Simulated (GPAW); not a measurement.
## A GW chain in GPAW: LiBr (P6_3mc)

Aim: the G0W0 gap of LiBr (P6_3mc) on LDA, step by step.

Method: LDA and many-body steps on it, plane waves, in GPAW 26.7.0.

**1. The structure**

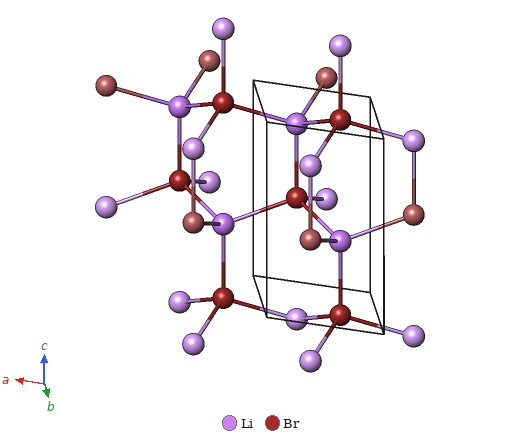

The starting structure, seen from a free direction (lithium purple, bromine red). 2×1×1 cells are drawn. Some periodic images of atoms are drawn too.

The cell and positions are those that the Materials Project relaxed with its own functionals (PBE, PBE+U or r2SCAN), kept fixed. This is not the form that LiBr usually takes at ambient conditions.

**2. Ground state**

This step: GPAW 26.7.0; DFT, LDA, plane waves, PAW.

The ground-state density comes first.

The input, run.py:

```python
import json
import numpy as np
from gpaw.mpi import world
from ase import Atoms
from gpaw import GPAW, PW, FermiDirac

atoms = Atoms(['Li', 'Li', 'Br', 'Br'],
    cell=[[4.1398709784, 0.0000000000, 0.0000000000],
      [-2.0699354892, 3.5852334357, 0.0000000000],
      [0.0000000000, 0.0000000000, 6.6932914900]],
    scaled_positions=[[0.6666666667, 0.3333333333, 0.8768752400],
      [0.3333333333, 0.6666666667, 0.3768752400],
      [0.6666666667, 0.3333333333, 0.4981227600],
      [0.3333333333, 0.6666666667, 0.9981227600]],
    pbc=(True, True, True))
calc = GPAW(mode=PW(600),
    xc='LDA',
    kpts={'size': (6, 6, 4), 'gamma': True},
    occupations=FermiDirac(0.001),
    nbands=-8,
    convergence={'density': 1e-6, 'bands': -3},
    maxiter=100,
    txt='gs.txt')
atoms.calc = calc
res = {'energy': atoms.get_potential_energy()}
kpts = calc.get_ibz_k_points()
res['kpts'] = kpts
res['eigenvalues'] = [calc.get_eigenvalues(kpt=k) for k in range(len(kpts))]
res['n_electrons'] = calc.get_number_of_electrons()
calc.write('gs.gpw')

if world.rank == 0:
    with open('result.json', 'w') as f:
        json.dump(res, f, default=lambda x: x.tolist())
```

The run is started by

```bash
$ mpirun -n 4 gpaw python run.py
```

Numbers of over 12 decimals in the logs are rounded to 6 here.

Output:

```text
__  _  _
 | _ |_)|_||  |
 |__||  | ||/\| - 26.7.0

Input parameters:
  mode=PW(ecut=600.0),
  convergence={'density': 1e-06, 'bands': -3},
  kpts=MonkhorstPack(size=(6, 6, 4), gamma=True),
  maxiter=100,
  nbands=-8,
  occupations=Occupations(name='fermi-dirac', width=0.001, fixmagmom=False),
  xc=XC(name='LDA')
  [... matrices ...]
Diagonalizing LCAO Hamiltonian
Converting LCAO to pw mode

        Br
            Li

            Br
        Li

Atoms  # Å, Bohr magnetons
|   | symbol |         x |        y |        z |    initial magnetic moments |
| 0 |     Li |  2.069935 | 1.195078 | 5.869182 | ( 0.0000,  0.0000,  0.0000) |
| 1 |     Li | -0.000000 | 2.390156 | 2.522536 | ( 0.0000,  0.0000,  0.0000) |
| 2 |     Br |  2.069935 | 1.195078 | 3.334081 | ( 0.0000,  0.0000,  0.0000) |
| 3 |     Br | -0.000000 | 2.390156 | 6.680727 | ( 0.0000,  0.0000,  0.0000) |

Unit cell  # Å
| periodic |         x |        y |        z |  lengths |     angles |
|      yes |  4.139871 | 0.000000 | 0.000000 | 4.139871 |  90.000000 |
|      yes | -2.069935 | 3.585233 | 0.000000 | 4.139871 |  90.000000 |
|      yes |  0.000000 | 0.000000 | 6.693291 | 6.693291 | 120.000000 |

Number of symmetries: 6
Symmetry operations  # r_c * U_cc + t_c -> r_c
|   | kind |            matrix            |
| 0 |  σ   |  1, 1, 0,  0,-1, 0,  0, 0, 1 |
| 1 |  E   |  1, 0, 0,  0, 1, 0,  0, 0, 1 |
| 2 |  C3  |  0, 1, 0, -1,-1, 0,  0, 0, 1 |
| 3 |  σ   |  0,-1, 0, -1, 0, 0,  0, 0, 1 |
| 4 |  σ   | -1, 0, 0,  1, 1, 0,  0, 0, 1 |
| 5 |  C3  | -1,-1, 0,  1, 0, 0,  0, 0, 1 |

BZ-sampling:
  Number of BZ points: 144
  Number of IBZ points: 24

  Monkhorst-Pack size: [6, 6, 4]
  Monkhorst-Pack shift: [0.083333, 0.083333, 0.125]

K-points  # in reciprocal-cell coordinates
|     |                                coordinates |     weight |
|   0 | (  0.00000000,   0.00000000,   0.00000000) | 0.00694444 |
|   1 | (  0.00000000,   0.00000000,   0.25000000) | 0.01388889 |
|   2 | (  0.00000000,   0.00000000,   0.50000000) | 0.00694444 |
|   3 | (  0.16666667,   0.00000000,  -0.25000000) | 0.04166667 |
|   4 | (  0.16666667,   0.00000000,   0.00000000) | 0.04166667 |
|   5 | (  0.16666667,   0.00000000,   0.25000000) | 0.04166667 |
|   6 | (  0.16666667,   0.00000000,   0.50000000) | 0.04166667 |
|   7 | (  0.33333333,  -0.16666667,   0.00000000) | 0.04166667 |
|   8 | (  0.33333333,  -0.16666667,   0.25000000) | 0.08333333 |
|   9 | (  0.33333333,  -0.16666667,   0.50000000) | 0.04166667 |
| ... |                                            |            |
|  23 | (  0.50000000,   0.50000000,   0.50000000) | 0.02083333 |

Plane wave coefficients: 3348
Cutoff: 600.0 eV

Spin-components: 1 (collinear spins)
Bands:           16
Projectors:      16
Spin-degeneracy: 2
Datatype:        complex128

  Storage: CPU
  Wave functions: 20_551_680 bytes (5_137_920 per core)
  Projectors: 26_974_080 bytes (6_743_520 per core)
  [... matrices ...]
Parallelization:
  kpt:    4
  domain: 1
  band:   1

Density:
  Valence electrons: 16.0
  Components: 1
  Grid points: [24 24 40]
  Charge: 0.0  # |e|

Potential:
  Grid points: [24 24 40]

species:
  Li:
    name:    Lithium
    Z:       3.0
    valence: 1
    core:    2
    charge:  0.0  # [|e|]
    compensation charges:
      type: gauss
      rc: 0.33  # [Å]
      lmax: 2
    cutoffs:
      filter: 1.91  # [Å]
      core: 2.55  # [Å]
    projectors
    | kind |    occ | energy [eV] | rcut [Å] |
    |   2s |  1.000 |      -2.874 |    1.058 |
    |   2p |  0.000 |      -1.126 |    1.058 |
    |    s |        |      24.338 |    1.058 |

    Using partial waves for Li as LCAO basis

  Br:
    name:    Bromine
    Z:       35.0
    valence: 7
    core:    28
    charge:  0.0  # [|e|]
    compensation charges:
      type: gauss
      rc: 0.35  # [Å]
      lmax: 2
    cutoffs:
      filter: 1.98  # [Å]
      core: 2.38  # [Å]
    projectors
    | kind |    occ | energy [eV] | rcut [Å] |
    |   4s |  2.000 |     -20.306 |    1.111 |
    |   4p |  5.000 |      -8.003 |    1.111 |
    |    s |        |       6.906 |    1.111 |
    |    p |        |      19.208 |    1.111 |
    |    d |        |       0.000 |    1.111 |

    Using partial waves for Br as LCAO basis

Reference energy: -142024.306368  # eV

eigensolver:
  PPCG
  Converge bands: -3
  niter=2

density mixing:
  MSR1-Mixer
  Pratt-step length: 0.05
  Maximum mixing coefficient: 0.75
  Old densities: 10
  SVD Regularization: 0.005
  Good broyden scale: 1.0
  Trust region scale: 1.0
  Backstep threshold: 4.0
  History deletion threshold: 6.0
  Fourier metric: weight=20.0, sigma=0.015

occupation numbers:
  Fermi-Dirac:
    width: 0.0010  # eV

poisson solver:
  ecut: 4800.0  # eV

xc functional:
  name: None

Initialization done in: 1.986 s

convergence criteria:
- Maximum integral of absolute [dens]ity change: 1e-06 electrons / valence electron
- Maximum [total energy] change in last 3 cyles: 0.0005 eV / valence electron
- Maximum integral of absolute [eigenst]ate change: 4e-08 eV^2 / valence electron
maximum number of iterations: 100

SCF iterations
|iter     |     time |      energy | eigst |  dens |
|iter:   1|  |  -14.559699 | +0.57 |       |
|iter:   2|  |  -14.553180 | -1.00 | -1.20 |
|iter:   3|  |  -14.509377 | -1.76 | -1.22 |
|iter:   4|  |  -14.509396 | -2.63 | -1.81 |
|iter:   5|  |  -14.509442c| -3.73 | -2.44 |
|iter:   6|  |  -14.509445c| -5.01 | -2.91 |
|iter:   7|  |  -14.509445c| -5.61 | -4.16 |
|iter:   8|  |  -14.509445c| -6.91 | -4.60 |
|iter:   9|  |  -14.509445c| -7.75c| -5.80 |
|iter:  10|  |  -14.509445c| -8.42c| -6.40c|

Converged in 10 steps
SCF loop duration: 3.084 s (0.308 s/step)
Energy contributions relative to reference atoms: (reference = -142024.306368)
  [... matrices ...]
Energy contributions:
  Kinetic:          18.051438
  Coulomb:         -18.837470
  Zero:             -0.025946
  External:          0.000000
  Xc:              -13.697467
  Entropy:          -0.000000
  Spinorbit:         0.000000
  ----------------------------
  Free energy:     -14.509445
  Extrapolated:    -14.509445

dipole moment: (0.000000, 0.000000, 27.494764)  # |e|*Ang

Fermi level: 1.140
Eigenvalues  # (at kpt = [0.000, 0.000, 0.000])
| band index |      eig [eV] | occ [0-2] |
|          0 |       -13.935 |     2.000 |
|          1 |       -13.667 |     2.000 |
|          2 |        -3.209 |     2.000 |
|          3 |        -1.376 |     2.000 |
|          4 |        -1.376 |     2.000 |
|          5 |        -1.019 |     2.000 |
|          6 |        -1.019 |     2.000 |
|          7 |        -0.978 |     2.000 |
|          8 |         3.654 |     0.000 |
|          9 |         5.687 |     0.000 |
|         10 |         7.466 |     0.000 |
|         11 |         7.466 |     0.000 |
|         12 |         7.841 |     0.000 |
|         13 |         8.424 |     0.000 |
|         14 |         8.424 |     0.000 |
|         15 |         8.933 |     0.000 |

Gap: 4.632 eV
Transition (v -> c):
  (s=0, k=0, n=7, [0.00, 0.00, 0.00]) -> (s=0, k=0, n=8, [0.00, 0.00, 0.00])
No difference between direct/indirect transitions
# Writing to gs.gpw (mode='')
  [... matrices ...]
```

Wall time 6.7 s (4 MPI ranks of Intel Xeon Platinum 8488C (Sapphire Rapids), shared host); peak memory 0.73 GiB; 26 s of CPU time.

This step gave:

```yaml
total_energy: -14.51 eV
gap: 4.632 eV
k_of_the_valence_top: 0, 0, 0
k_of_the_conduction_bottom: 0, 0, 0
least_direct_gap: 4.632 eV
```

The gap is direct, at Γ.

**3. Empty states on the mesh, 3×3×2 mesh, 128 bands**

The sums over transitions need many empty states on a uniform mesh; this step solves for them.

The input, run.py:

```python
import json
import numpy as np
from gpaw.mpi import world
from gpaw import GPAW

calc = GPAW('gs.gpw').fixed_density(kpts={'size': (3, 3, 2), 'gamma': True},
    nbands=149,
    convergence={'bands': 128},
    txt='nscf.txt')
calc.write('full.gpw', mode='all')
res = {}
kpts = calc.get_ibz_k_points()
res['kpts'] = kpts
res['eigenvalues'] = [calc.get_eigenvalues(kpt=k) for k in range(len(kpts))]
res['n_electrons'] = calc.get_number_of_electrons()

if world.rank == 0:
    with open('result.json', 'w') as f:
        json.dump(res, f, default=lambda x: x.tolist())
```

The run is started by

```bash
$ mpirun -n 4 gpaw python run.py
```

Output:

```text
Diagonalizing LCAO Hamiltonian
Converting LCAO to pw mode
convergence criteria:
- Maximum integral of absolute [eigenst]ate change: 4e-08 eV^2 / valence electron
maximum number of iterations: 100

SCF iterations
|iter     |     time |      energy | eigst |  dens |
|iter:   1|  |             | +4.48 |       |
|iter:   2|  |             | +3.23 |       |
|iter:   3|  |             | +2.07 |       |
[...]
|iter:  13|  |             | -6.61 |       |
|iter:  14|  |             | -7.17 |       |
|iter:  15|  |             | -7.47c|       |
SCF steps: 15
  __  _  _
 | _ |_)|_||  |
 |__||  | ||/\| - 26.7.0

Input parameters:
  mode=PW(ecut=600.0),
  convergence={'bands': 128},
  gpts=array([24, 24, 40]),
  kpts=MonkhorstPack(size=(3, 3, 2), gamma=True),
  maxiter=100,
  nbands=149,
  occupations=Occupations(name='fermi-dirac', width=0.001, fixmagmom=False),
  parallel={},
  xc=XC(name='LDA')
# Writing to full.gpw (mode='all')
  [... matrices ...]

timing:  # [seconds]
  Total: 0.066  # ━━━━━━━━━━━━━━━━━━━━━━━━━━━━━━━━━━━━━━━━━━━━━━━━━━━━━━━━━━━
```

The job ended after 18 s (4 MPI ranks; peak memory 0.79 GiB).

This step gave:

| Item | Value |
| --- | --- |
| gap | 4.632 eV |
| k of the valence top | 0, 0, 0 |
| k of the conduction bottom | 0, 0, 0 |
| least direct gap | 4.632 eV |
| k points computed | 6 |
| lowest point of the top converged band, above the valence top | 62.6546 eV |

On this mesh the gap is 4.632 eV.

**4. Screening and self-energy, 3×3×2 mesh, 118 bands, screening to 65 eV**

G0W0 replaces the xc potential by the self-energy, built once from these orbitals. Only a window of levels is corrected, while the sums run over the empty bands that the input names.

This step: G0W0 on LDA, plane waves, PAW.

The input, run.py:

```python
import json
import numpy as np
from gpaw.mpi import world
from gpaw.response.g0w0 import G0W0

gw = G0W0('full.gpw',
    filename='gw',
    kpts=[0],
    bands=(6, 10),
    ecut=65,
    nbands=118,
    integrate_gamma='WS',
    ppa=True)
gw.calculate()
res = {mode: {k: v for k, v in r.items() if k != 'sigma_eskwn'}
       for mode, r in gw.all_results.items()}

if world.rank == 0:
    with open('result.json', 'w') as f:
        json.dump(res, f, default=lambda x: x.tolist())
```

The run is started by

```bash
$ mpirun -n 4 gpaw python run.py
```

Output:

```text
Using integrator: PointIntegrator
FrequencyGridDescriptor(from 0.000+0.000j to 0.000+27.211j eV, 2 points)
Nonperiodic BCs:  [False False False]
Using integrator: PointIntegrator
FrequencyGridDescriptor(from 0.000+0.000j to 0.000+27.211j eV, 2 points)
Nonperiodic BCs:  [False False False]
  ___  _ _ _
 |   || | | |
 | | || | | |
 |__ ||_____|
 |___|

BZ k-points: Symmetries present (total): 6

  [... matrices ...]
18 k-points: 3 x 3 x 2 Monkhorst-Pack grid + [0.000000,0.000000,1/4]
6 k-points in the irreducible part of the Brillouin zone
       k-points in crystal coordinates                weights
   0:     0.00000000    0.00000000    0.00000000          1/18
   1:     0.00000000    0.00000000    0.50000000          1/18
   2:     0.33333333    0.00000000    0.00000000          6/18
   3:     0.33333333    0.00000000    0.50000000          6/18
   4:     0.33333333    0.33333333    0.00000000          2/18
   5:     0.33333333    0.33333333    0.50000000          2/18

Distributing spins, k-points and bands (1 x 1 x 4) over 4 processes
Number of blocks: 1

Quasi particle states:
k-points (IBZ indices): [0]
Band range: (6, 10)
  [... matrices ...]
Computational parameters:
Plane wave cut-off: 65 eV
Number of bands: 118
Coulomb cutoff: None
Broadening: 0.1 eV

fxc modes: GW
Kernel: RPA
Using Godby-Needs plasmon-pole approximation:
  Fitting energy: i*E0, E0 = 1.000 Hartree
Summing all q:

Calculating screened Coulomb potential
No Coulomb truncation
FrequencyGridDescriptor(from 0.000+0.000j to 0.000+27.211j eV, 2 points)
Removing empty qpoint cache files...

Calculating chi0 body with:
    Ground state adapter containing:
    Number of spins: 1
    Number of kpoints: 18
    Number of irreducible kpoints: 6
    Number of completely occupied states: 8
    Number of partially occupied states: 8
    Occupied states memory: 2.8125 M / cpu

    Linear response parametrization:
    q_c: [0.0, 0.0, 0.0]
    Number of frequency points: 2
    Planewave cutoff: 65.0
    Number of bands: 118
    Number of planewaves: 111
    Broadening (eta): 1e-06
    comm.size: 4
    kncomm.size: 4
    blockcomm.size: 1

    Memory estimate of potentially large arrays:
        chi0_wGG: 0.376007 M / cpu
Integrating chi0 body.

Symmetries of q_c:
    Direct symmetries (Uq -> q): 6
    Indirect symmetries (TUq -> q): 6
In total 12 allowed symmetries.

  [... matrices ...]
6 groups of equivalent kpoints. 66.666667% reduction.

Integral kind: response function
Integrating chi0 head and wings.

Symmetries of q_c:
    Direct symmetries (Uq -> q): 6
    Indirect symmetries (TUq -> q): 6
In total 12 allowed symmetries.

  [... matrices ...]
6 groups of equivalent kpoints. 66.666667% reduction.

Integral kind: response function wings

Calculating chi0 body with:
    Ground state adapter containing:
    Number of spins: 1
    Number of kpoints: 18
    Number of irreducible kpoints: 6
    Number of completely occupied states: 8
    Number of partially occupied states: 8
    Occupied states memory: 2.8125 M / cpu

[... the further q-points ...]

Results:
f:      Occupation numbers
eps:     KS-eigenvalues [eV]
vxc:     KS vxc [eV]
exx:     Exact exchange [eV]
sigma:   Self-energies [eV]
dsigma:  Self-energy derivatives
Z:       Renormalization factors
qp:      QP-energies [eV]

k-point 0 (0): (0.000, 0.000, 0.000)                GW
band       f     eps     vxc     exx   sigma  dsigma       Z      qp
                                                                   GW
   6   1.000  -1.019 -16.290 -19.859   2.028  -0.217   0.822  -2.286
   7   1.000  -0.978 -16.320 -19.825   1.996  -0.217   0.822  -2.217
   8   0.000   3.654  -9.031  -4.773  -2.939  -0.169   0.856   4.783
   9   0.000   5.687  -9.070  -4.486  -3.078  -0.175   0.851   6.968
```

Run time: 12 s. Hardware: 4 MPI ranks; peak memory 1 GiB; 48 s of CPU time.

Numbers from this step:

- G0W0 gap on the points computed: 7.000 eV
- least direct G0W0 gap on the computed points: 7.000 eV
- Z at the valence top: 0.8219
- Z at the conduction bottom: 0.8558
- starting gap on the mesh: 4.632 eV
- k of the valence top: 0, 0, 0
- k of the conduction bottom: 0, 0, 0

The gap on the mesh goes from 4.63 eV to 7.00 eV, a correction of +2.37 eV.

Limits: finite bands, cutoff and mesh; no spin-orbit coupling; coarse k mesh. v1 is the top filled band, c1 the lowest empty one. Levels before and after the correction, in eV, zero at the valence-band top of each column:

```csv
,conduction bottom,valence top
Kohn-Sham,4.63,0.00
G0W0,7.00,0.00
```

```csv
,level,energy (eV)
Kohn-Sham,Γ v2,-0.042
Kohn-Sham,Γ v1,0.000
Kohn-Sham,Γ c1,4.632
Kohn-Sham,Γ c2,6.664
G0W0,Γ v2,-0.068
G0W0,Γ v1,0.000
G0W0,Γ c1,7.000
G0W0,Γ c2,9.185
```

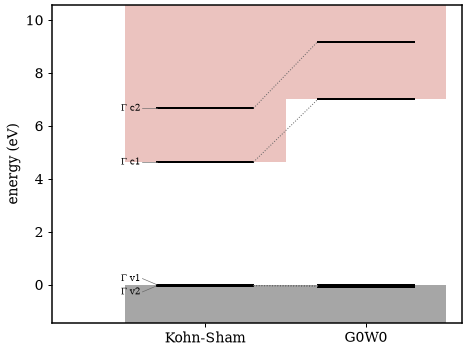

Levels before and after the correction. Shaded: valence and conduction bands.

**5. Where the time went**

Times are wall times on 4 MPI ranks of Intel Xeon Platinum 8488C (Sapphire Rapids), shared host, good to a factor of about two.

```csv
step,time,share,memory (GiB)
ground state,6.7 s,18 %,0.73
empty states on the mesh,18 s,49 %,0.79
screening and self-energy,12 s,33 %,1.0
```

**6. Results**

```yaml
lda_gap: 4.63 eV, direct
g0w0_gap_on_the_mesh: 7.00 eV
gw_settings: 3×3×2 mesh, 118 bands, screening to 65 eV, Godby-Needs plasmon pole
known_limits: not at the basis limit; no spin-orbit coupling; coarse k mesh
```

G0W0 moves the gap on the mesh from 4.63 eV to 7.00 eV (+2.37 eV), with Z of 0.82 and 0.86 at the edges. Only 1 of the mesh's irreducible points was corrected, so a valley elsewhere could overtake. Bands and cutoff are finite, so the gap is not at the basis limit. The miss can reach some tenths of an eV and take either sign; the mesh is an error of its own. These stock PAW sets were not made for GW; the filled d or f shell of Br lies in the frozen core, which bears on start and correction. In the G0W0 run levels were corrected at 1 k point alone, so a gap called «on the mesh» is the least over those, and an edge elsewhere would be missed. The 3×3×2 mesh is coarse for this cell, which bears on the long-range parts of exchange and screening. The many-body steps are scalar-relativistic: spin-orbit coupling is not in them.

[Paths, hosts, dates, memory and timing lines, banners, echoed tables and standing remarks are left out of the program output.]

[Logs are printed without paths, hosts, clocks, repeated set-up lines and the standing remarks that a program may print on its own settings, such as how far it seeks lower states.]

[Runs of the session that timed out or met a known fault of the program may be left out.]

[Hosts, paths, dates, database ids (printed as entryN), source tags and the programs' standing remarks are cut or masked in the printed files.]
